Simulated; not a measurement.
**BN: 8 runs along one coordinate**

System: BN (P4₂/mnm, 8 atoms in the cell).
Method: DFT PBE, scalar-relativistic, plane waves, PAW, PAW set soft_1, no spin polarisation.

The 8 runs differ only in the geometry, by a strain of the cell at fixed fractional positions. Against run 5, the strain is εzz = η. The structure derives from a Materials Project entry.

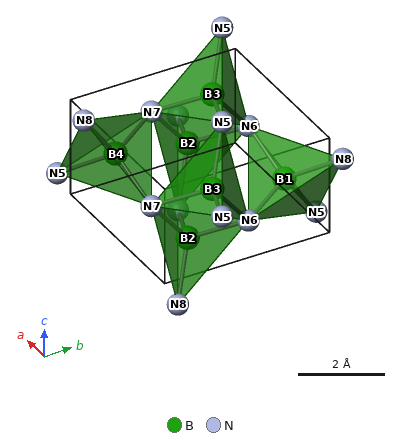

Figure 1. The structure of run 5 (polyhedral view of the cell of the calculation, seen at an oblique angle; polyhedra are completed across the faces of the cell; atoms are numbered from 1 in the order of the input). An atom can appear more than once, as a periodic image.

### Input of run 5
```yaml
crystal:
  lattice:
    - [4.4226829661, 0.0, 0.0]
    - [0.0, 4.4226829661, 0.0]
    - [0.0, 0.0, 2.6192963307]
  atoms:
    - { symbol: B, position: [0.1742811368, 0.8257188632, 0.5] }
    - { symbol: B, position: [0.3257188632, 0.3257188632, 0.0] }
    - { symbol: B, position: [0.6742811368, 0.6742811368, 0.0] }
    - { symbol: B, position: [0.8257188632, 0.1742811368, 0.5] }
    - { symbol: "N", position: [0.8126115048, 0.8126115048, 0.5] }
    - { symbol: "N", position: [0.3126115048, 0.6873884952, 0.0] }
    - { symbol: "N", position: [0.6873884952, 0.3126115048, 0.0] }
    - { symbol: "N", position: [0.1873884952, 0.1873884952, 0.5] }
basis:
  ecutwfc: 520.0
kpoints:
  mp_grid: { grid: [6, 6, 10] }
hamiltonian:
  xc: pbe
  pseudopotentials: { kind: paw, paw: { folder: soft_1 } }
scf:
  occupations: { method: gaussian, width: 0.05 }
output:
  forces: true
  stress: true
  eigenvalues: true
```

Command:
```bash
dft run input.yaml --threads 2 --pin off --max-ram 4096MiB --backend cpu --events-out ev --progress --plain --runs-dir out
```

Lattice vectors (Å) and fractional positions of run 5:
```
   4.422683    0.000000    0.000000
   0.000000    4.422683    0.000000
   0.000000    0.000000    2.619296
B   0.174281  0.825719  0.500000
B   0.325719  0.325719  0.000000
B   0.674281  0.674281  0.000000
B   0.825719  0.174281  0.500000
N   0.812612  0.812612  0.500000
N   0.312612  0.687388  0.000000
N   0.687388  0.312612  0.000000
N   0.187388  0.187388  0.500000
```

Run 3 differs from it as follows:
```diff
-    - [0.0, 0.0, 2.6192963307]
+    - [0.0, 0.0, 2.4089878662]
```

### Results, with one run withheld

```tsv
run	strain parameter η (%)	free energy per atom, from the lowest run given (meV)	pressure (GPa)	gap on the mesh (eV)
1	−13.3820	280.81	61.31	4.23
2	−10.7056	141.62	41.73	4.57
3	−8.0292	?	?	?
4	−5.3528	1.78	11.51	4.85
5	0.0000	0.00	−9.58	4.80
6	2.6764	36.93	−17.52	4.78
7	5.3528	93.16	−24.07	4.76
8	8.0292	164.98	−29.42	4.14
```

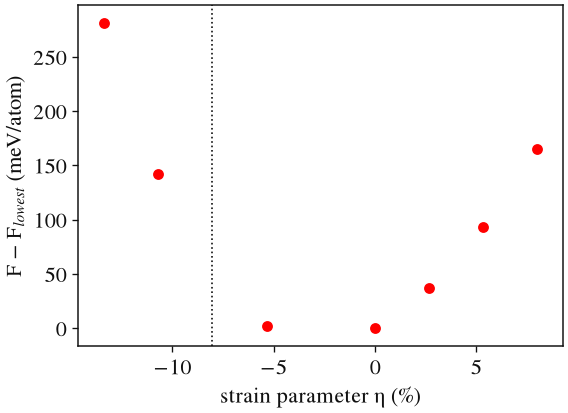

Figure 2. Free energy per atom of the runs given; the dotted line marks run 3.

Estimate the energy of run 3 from the others.

A cubic polynomial in the coordinate, fitted to the 7 runs given, misses them by at most 1.41 meV per atom. With x = η + 1.9117, it reads F = −13.449 + 3.0711 x + 1.9585 x² − 0.047093 x³ (meV per atom). At run 3 it gives 51.84 meV per atom, and the run itself gives 51.21. The fit has its minimum at η = −2.6747 %. The fit misses that run by 0.63 meV per atom. The gap on the mesh lies between 4.14 eV (run 8) and 4.85 eV (run 4); run 3 has 4.77 eV. These are gaps of this functional on this mesh, which can miss the band edges; they aren't the measured gap.

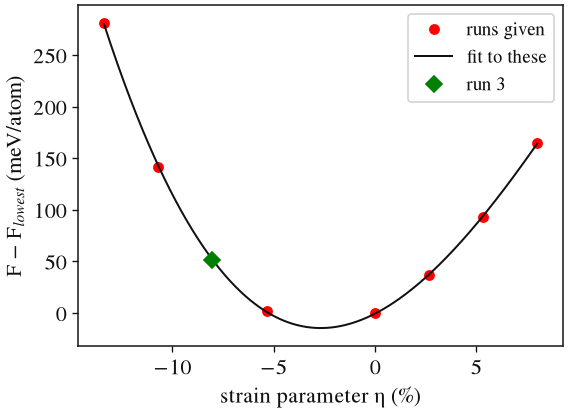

Figure 3. The fit and the withheld run.

### Output, shortened to warnings, some set-up lines, iterations and results (run 3)
```
Basis set: ecut = 520 eV, 1293 PW (Γ), exchange–correlation on 72×72×36 points (8 copies of the dense FFT grid, shifted against one another)
Symmetry: 16 space group operations
k-points: 60 of 360
Initial density: superposition of atomic densities (chi_scale 0.1, normalization cell, long waves kept (reshape's long-wave potential 0.00 eV rms))
[...]
SCF iter   1: F=—  HF=-2171.202185 eV  |F-HF|=—  |Δ(HF+E_count)|=         —  Δρ=1.59e-1  dr2=9.90e0  ethr=3.10e-3  ⟨swp⟩=6.0  Hψ=6669  notcnv=0  defer=1
SCF iter   2: F=—  HF=-2168.056639 eV  |F-HF|=—  |Δ(HF+E_count)|=    3.15e0  Δρ=6.55e-2  dr2=1.10e0  ethr=3.10e-3  ⟨swp⟩=3.0  Hψ=3535  notcnv=0  defer=140
SCF iter   3: F=—  HF=-2167.815905 eV  |F-HF|=—  |Δ(HF+E_count)|=   2.41e-1  Δρ=2.33e-2  dr2=1.50e-1  ethr=3.10e-3  ⟨swp⟩=2.2  Hψ=2466  notcnv=0  defer=140
SCF iter   4: F=—  HF=-2167.803908 eV  |F-HF|=—  |Δ(HF+E_count)|=   1.20e-2  Δρ=3.12e-3  dr2=1.83e-3  ethr=4.68e-4  ⟨swp⟩=3.0  Hψ=2599  notcnv=0  defer=140
SCF iter   5: F=—  HF=-2167.804537 eV  |F-HF|=—  |Δ(HF+E_count)|=   6.29e-4  Δρ=4.28e-4  dr2=4.96e-5  ethr=5.71e-6  ⟨swp⟩=3.0  Hψ=2529  notcnv=0  defer=80
SCF iter   6: F=—  HF=-2167.804598 eV  |F-HF|=—  |Δ(HF+E_count)|=   6.06e-5  Δρ=3.66e-5  dr2=2.75e-7  ethr=1.55e-7  ⟨swp⟩=2.0  Hψ=2172  notcnv=0  defer=80
SCF iter   7: F=-2167.804598 eV  HF=-2167.804598 eV  |F-HF|=1.32e-8  |Δ(HF+E_count)|=   2.05e-7  Δρ=1.04e-5  dr2=2.90e-8  ethr=3.13e-10  ⟨swp⟩=9.7  Hψ=7294  notcnv=0
SCF 1 converged in 7 iterations: F = -2167.804598 eV  dr2 = 2.90e-8
SCF converged after 7 iterations
Free energy (F): -2167.804598 eV
Harris-Foulkes:  -2167.804598 eV  (|F-HF|=1.32e-8)
Internal energy: -2167.804598 eV  (E = F + TS)
E sigma→0 (E₀):  -2167.804598 eV
Fermi energy:    13.565838 eV
--- Per-component energies (eV) ---
  E_band       = 99.950889
  E_kinetic    = 745.595680
  E_local      = -697.537117  (includes V_loc(G=0)·N_el)
  E_nonlocal   = 170.516719
  E_hartree    = 220.337720
  E_xc         = -375.214197
  E_vxc        = -464.088280  (∫ρ·V_xc dr)
  E_paw        = -828.161987  (= ΣΔE_a)
  E_vpaw       = -95.207922  (= ΣTr[D̂ρ^β])
  E_aug_tail   = -0.000133  (compensation charges beyond the density's cutoff)
  E_ewald      = -1403.341282
  E_smearing   = -0.000000  (= −TS)
  E_closure    = -0.000000  (closes the sum)
  Σ components = -2167.804598   (vs F -2167.804598, Δ=0.00e0)
--- Forces (eV/Å), atoms counted from 1 ---
  atom   1  B     -0.22697249     0.22697249     0.00000000
  atom   2  B      0.22697249     0.22697249     0.00000000
  atom   3  B     -0.22697249    -0.22697249     0.00000000
  atom   4  B      0.22697249    -0.22697249     0.00000000
  atom   5  N      0.38058400     0.38058400     0.00000000
  atom   6  N      0.38058400    -0.38058400     0.00000000
  atom   7  N     -0.38058400     0.38058400     0.00000000
  atom   8  N     -0.38058400    -0.38058400     0.00000000
  max |Σ_I F_I| component: 2.22e-16 eV/Å
--- Stress (GPa, compression-positive) ---
        5.817268       0.000000       0.000000
        0.000000       5.817268       0.000000
        0.000000       0.000000      64.230755
  P = ⅓ Tr σ = 25.2884 GPa (252.884 kbar)
```

Cost: 8 timed runs behind this (PBE single point; inputs of 8 atoms) took 5.3 to 7 s of wall time each (median 6.1 s), on 2 threads of Arm Neoverse N1. The hosts were shared, and the program was a development build.
